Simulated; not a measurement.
## Two runs on MnSb

System: MnSb (P6₃/mmc, 8 atoms in the cell).
Method of run A: DFT, LDA, PAW, plane waves, scalar-relativistic, spin-polarised.

The structure derives from an entry of the Crystallography Open Database. Text and figures count atoms from 1; the logs count them from 0 in places.

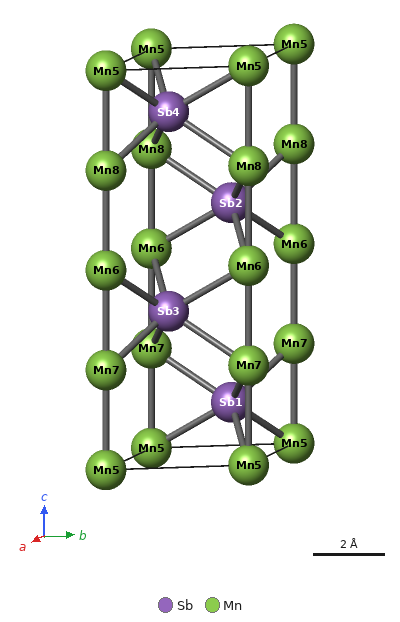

**Figure 1.** The structure (ball-and-stick view of the cell of the calculation, seen slightly off an axis; atoms are numbered from 1 in the order of the input).

### Input file, run A
```yaml
crystal:
  lattice:
    - [4.15700104, 0.0, 0.0]
    - [-2.07850052, 3.6000685, 0.0]
    - [0.0, 0.0, 11.53]
  atoms:
    - { symbol: Sb, position: [0.33333333, 0.66666667, 0.125] }
    - { symbol: Sb, position: [0.33333333, 0.66666667, 0.625] }
    - { symbol: Sb, position: [0.66666667, 0.33333333, 0.375] }
    - { symbol: Sb, position: [0.66666667, 0.33333333, 0.875] }
    - { symbol: Mn, position: [0.0, 0.0, 0.0] }
    - { symbol: Mn, position: [0.0, 0.0, 0.5] }
    - { symbol: Mn, position: [0.0, 0.0, 0.25] }
    - { symbol: Mn, position: [0.0, 0.0, 0.75] }
hamiltonian:
  xc: lda
  pseudopotentials: { kind: paw }
basis:
  ecutwfc: 420
kpoints:
  mp_grid: { grid: [7, 7, 2] }
scf:
  occupations: { method: fermi_dirac, width: 0.1 }
  lower_state_search: "off"
output:
  forces: true
  stress: true
magnetization:
  spin_polarized: true
```

Hardware: 2 threads of an Arm (aarch64) CPU, shared host.

### Output, shortened to warnings, some set-up lines, iterations and results (run A)
```
Basis set: ecut = 420 eV, 3345 PW (Γ)
Symmetry: 48 space group operations
k-points: 16 of 98
Initial density: superposition of atomic densities (chi_scale 0.1, normalization cell, long waves kept (reshape's long-wave potential 0.00 eV rms))
[...]
SCF iter   1: F=—  HF=-40719.689477 eV  |F-HF|=—  |Δ(HF+E_count)|=         —  Δρ=1.40e-1 (↑1.40e-1 ↓1.40e-1)  dr2=1.74e2  dr2_m=0.00e0  M=0.000 μB ∫|m|=0.000 μB  β_m=0.30  …
SCF iter   2: F=—  HF=-40708.425698 eV  |F-HF|=—  |Δ(HF+E_count)|=    1.13e1  Δρ=7.32e-2 (↑7.32e-2 ↓7.32e-2)  dr2=2.37e1  dr2_m=0.00e0  M=0.000 μB ∫|m|=0.000 μB  β_m=0.26  …
SCF iter   3: F=—  HF=-40704.945987 eV  |F-HF|=—  |Δ(HF+E_count)|=    3.48e0  Δρ=2.15e-2 (↑2.15e-2 ↓2.15e-2)  dr2=3.25e0  dr2_m=0.00e0  M=0.000 μB ∫|m|=0.000 μB  β_m=0.63  …
SCF iter   4: F=—  HF=-40704.049314 eV  |F-HF|=—  |Δ(HF+E_count)|=   8.97e-1  Δρ=2.31e-2 (↑2.31e-2 ↓2.31e-2)  dr2=3.76e0  dr2_m=0.00e0  M=0.000 μB ∫|m|=0.000 μB  β_m=0.77  …
SCF iter   5: F=—  HF=-40703.732162 eV  |F-HF|=—  |Δ(HF+E_count)|=   3.17e-1  Δρ=1.50e-2 (↑1.50e-2 ↓1.50e-2)  dr2=1.27e0  dr2_m=0.00e0  M=0.000 μB ∫|m|=0.000 μB  β_m=0.68  …
[... 6 lines ...]
SCF iter  12: F=—  HF=-40706.531235 eV  |F-HF|=—  |Δ(HF+E_count)|=   6.29e-4  Δρ=4.02e-4 (↑2.39e-4 ↓4.02e-4)  dr2=7.58e-4  dr2_m=1.70e-5  M=12.968 μB ∫|m|=14.372 μB  β_m=0.90 …
SCF iter  13: F=—  HF=-40706.531176 eV  |F-HF|=—  |Δ(HF+E_count)|=   5.91e-5  Δρ=2.07e-5 (↑1.79e-5 ↓2.07e-5)  dr2=3.12e-6  dr2_m=1.22e-7  M=12.962 μB ∫|m|=14.371 μB  β_m=0.95 …
SCF iter  14: F=—  HF=-40706.531178 eV  |F-HF|=—  |Δ(HF+E_count)|=   2.65e-6  Δρ=1.72e-5 (↑1.72e-5 ↓8.12e-6)  dr2=1.17e-6  dr2_m=6.63e-8  M=12.962 μB ∫|m|=14.371 μB  β_m=0.92 …
SCF iter  15: F=-40706.531178 eV  HF=-40706.531178 eV  |F-HF|=2.20e-8  |Δ(HF+E_count)|=   1.54e-7  Δρ=5.40e-6 (↑2.39e-6 ↓5.40e-6)  dr2=7.58e-8  dr2_m=1.17e-8  M=12.962 μB …
SCF 1 converged in 15 iterations: F = -40706.531178 eV  dr2 = 7.58e-8
SCF converged after 15 iterations
Magnetization: 12.9623 μB (66.4812 up, 53.5188 down)
Absolute magnetization: 14.3823 μB (∫|ρ↑−ρ↓|, with the PAW one-centre terms)
Spin contamination: 0.5399 ħ² per cell (⟨S²⟩ above its minimum at these occupations)
Per-site moments (μB) at R_I (Å): [(-0.10560997486478364, 1.1548099965435914), (-0.10560997486478384, 1.1548099965435912), (-0.10560997486478345, 1.1548099965435914), (-0.10560997486478355, 1.1548099965435914), (3.284024247242038, 1.1548099965435914), (3.284024247242038, 1.1548099965435914), …
Free energy (F): -40706.531178 eV
Harris-Foulkes:  -40706.531178 eV  (|F-HF|=2.20e-8)
Internal energy: -40706.370261 eV  (E = F + TS)
E sigma→0 (E₀):  -40706.450720 eV
Entropy (-TS):   -0.160917 eV (-20.115 meV/atom)
Fermi energy:    11.653446 eV
--- Per-component energies (eV) ---
  E_band       = -1697.267870
  E_kinetic    = 2046.104792
  E_local      = -14871.426408  (includes V_loc(G=0)·N_el)
  E_nonlocal   = 2475.211791
  E_hartree    = 6412.538236
  E_xc         = -996.246046
  E_vxc        = -961.868665  (∫ρ·V_xc dr)
  E_paw        = -22696.889647  (= ΣΔE_a)
  E_vpaw       = -3210.379831  (= ΣTr[D̂ρ^β])
  E_aug_tail   = -0.000049  (compensation charges beyond the density's cutoff)
  E_ewald      = -13079.434035
  E_core_change = 3.771106  (= ΣΔE_core)
  E_smearing   = -0.160917  (= −TS)
  E_closure    = -0.000000  (closes the sum)
  Σ components = -40706.531178   (vs F -40706.531178, Δ=0.00e0)
--- Forces (eV/Å), atoms counted from 1 ---
  atom   1  Sb     0.00000000    -0.00000000     0.00000000
  atom   2  Sb     0.00000000    -0.00000000     0.00000000
  atom   3  Sb     0.00000000     0.00000000     0.00000000
  atom   4  Sb    -0.00000000     0.00000000     0.00000000
  atom   5  Mn     0.00000000     0.00000000     0.00000000
  atom   6  Mn     0.00000000     0.00000000     0.00000000
  atom   7  Mn     0.00000000     0.00000000     0.00000000
  atom   8  Mn     0.00000000     0.00000000     0.00000000
  max |Σ_I F_I| component: 2.89e-18 eV/Å
--- Stress (GPa, compression-positive) ---
      -10.442997       0.000000       0.000000
        0.000000     -10.442997       0.000000
        0.000000       0.000000     -11.324979
  P = ⅓ Tr σ = -10.7370 GPa (-107.370 kbar)
```

For run B the input was changed thus:
```diff
-magnetization:
-  spin_polarized: true
```

Predict how the results change.

With the same functional and potentials, run B lies 368.7 meV per atom higher. The pressure goes from −10.74 to −21.98 GPa. The SCF takes 8 iterations against 15. The two runs start from different initial densities, which also moves the count.

### Output, shortened to warnings, some set-up lines, iterations and results (run B)
```
Basis set: ecut = 420 eV, 3345 PW (Γ)
Symmetry: 48 space group operations
k-points: 16 of 98
Initial density: superposition of atomic densities (neutral atoms: chi_scale 0, normalization atom), corrected by the library's trained network
[...]
SCF iter   1: F=—  HF=-40703.592655 eV  |F-HF|=—  |Δ(HF+E_count)|=         —  Δρ=8.18e-3  dr2=3.87e-2  ethr=1.77e-3  ⟨swp⟩=6.0  Hψ=3811  notcnv=0
SCF iter   2: F=—  HF=-40703.583821 eV  |F-HF|=—  |Δ(HF+E_count)|=   8.83e-3  Δρ=3.79e-3  dr2=8.75e-3  ethr=3.22e-5  ⟨swp⟩=2.7  Hψ=2210  notcnv=0
SCF iter   3: F=—  HF=-40703.581736 eV  |F-HF|=—  |Δ(HF+E_count)|=   2.08e-3  Δρ=1.31e-3  dr2=1.18e-3  ethr=7.30e-6  ⟨swp⟩=2.0  Hψ=1408  notcnv=0
SCF iter   4: F=—  HF=-40703.581453 eV  |F-HF|=—  |Δ(HF+E_count)|=   2.83e-4  Δρ=4.89e-4  dr2=2.05e-4  ethr=9.80e-7  ⟨swp⟩=2.0  Hψ=1603  notcnv=0
SCF iter   5: F=—  HF=-40703.581415 eV  |F-HF|=—  |Δ(HF+E_count)|=   3.79e-5  Δρ=1.14e-4  dr2=3.16e-5  ethr=1.71e-7  ⟨swp⟩=2.0  Hψ=1595  notcnv=0
SCF iter   6: F=—  HF=-40703.581405 eV  |F-HF|=—  |Δ(HF+E_count)|=   1.02e-5  Δρ=4.15e-5  dr2=2.98e-6  ethr=2.63e-8  ⟨swp⟩=2.0  Hψ=1369  notcnv=0
SCF iter   7: F=—  HF=-40703.581404 eV  |F-HF|=—  |Δ(HF+E_count)|=   5.54e-7  Δρ=1.15e-5  dr2=3.51e-7  ethr=2.49e-9  ⟨swp⟩=3.0  Hψ=2132  notcnv=0
SCF iter   8: F=-40703.581404 eV  HF=-40703.581404 eV  |F-HF|=1.47e-9  |Δ(HF+E_count)|=   2.63e-8  Δρ=3.54e-6  dr2=3.51e-8  ethr=8.33e-11  ⟨swp⟩=4.0  Hψ=3670  notcnv=0
SCF 1 converged in 8 iterations: F = -40703.581404 eV  dr2 = 3.51e-8
SCF converged after 8 iterations
Free energy (F): -40703.581404 eV
Harris-Foulkes:  -40703.581404 eV  (|F-HF|=1.47e-9)
Internal energy: -40702.898133 eV  (E = F + TS)
E sigma→0 (E₀):  -40703.239768 eV
Entropy (-TS):   -0.683271 eV (-85.409 meV/atom)
Fermi energy:    11.209633 eV
--- Per-component energies (eV) ---
  E_band       = -1701.267768
  E_kinetic    = 2049.752192
  E_local      = -14857.959937  (includes V_loc(G=0)·N_el)
  E_nonlocal   = 2460.686506
  E_hartree    = 6403.759688
  E_xc         = -994.827008
  E_vxc        = -959.998599  (∫ρ·V_xc dr)
  E_paw        = -22688.646597  (= ΣΔE_a)
  E_vpaw       = -3201.254539  (= ΣTr[D̂ρ^β])
  E_aug_tail   = -0.000049  (compensation charges beyond the density's cutoff)
  E_ewald      = -13079.434035
  E_core_change = 3.771106  (= ΣΔE_core)
  E_smearing   = -0.683271  (= −TS)
  E_closure    = -0.000000  (closes the sum)
  Σ components = -40703.581404   (vs F -40703.581404, Δ=0.00e0)
--- Forces (eV/Å), atoms counted from 1 ---
  atom   1  Sb    -0.00000000    -0.00000000     0.00000000
  atom   2  Sb    -0.00000000    -0.00000000     0.00000000
  atom   3  Sb     0.00000000     0.00000000     0.00000000
  atom   4  Sb    -0.00000000     0.00000000     0.00000000
  atom   5  Mn     0.00000000    -0.00000000    -0.00000000
  atom   6  Mn     0.00000000    -0.00000000    -0.00000000
  atom   7  Mn     0.00000000     0.00000000     0.00000000
  atom   8  Mn     0.00000000     0.00000000     0.00000000
  max |Σ_I F_I| component: 8.10e-18 eV/Å
--- Stress (GPa, compression-positive) ---
      -19.932006      -0.000000       0.000000
        0.000000     -19.932006       0.000000
        0.000000       0.000000     -26.079029
  P = ⅓ Tr σ = -21.9810 GPa (-219.810 kbar)
```

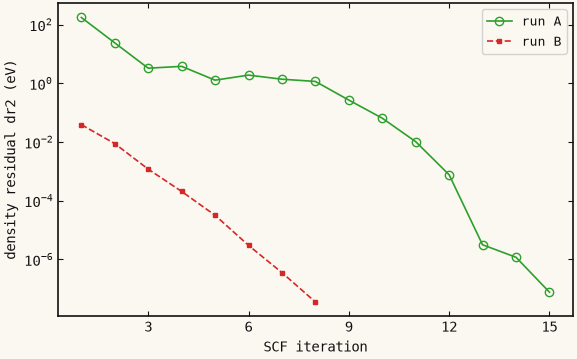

**Figure 2.** Convergence of the two runs: density residual dr2 against the SCF iteration. Run A takes 15 iterations in all, and run B takes 8.

### The two runs side by side

| quantity | run A | run B |
| --- | --- | --- |
| outcome | converged | converged |
| free energy per atom (eV) | −5088.3164 | −5087.9477 |
| energy per atom, smearing taken to zero (eV) | −5088.3063 | −5087.9050 |
| net moment of the cell (μB) | 12.96 | – |
| absolute moment of the cell (μB) | 14.38 | – |
| pressure (GPa) | −10.74 | −21.98 |
| largest force (eV/Å) | 0.000 | 0.000 |
| SCF iterations | 15 | 8 |
| irreducible k-points | 16 | 16 |
| plane waves at Γ | 3345 | 3345 |
| wall time (shared host) | 17 s | 5.6 s |

For run A: Warnings: spin is on but no starting moments are given. The cell is under a tension of 10.7 GPa at this level, so it is not at its equilibrium volume. For run B: The run has no spin polarisation, so a magnetic state may lie lower. The cell is under a tension of 22 GPa at this level, so it is not at its equilibrium volume.
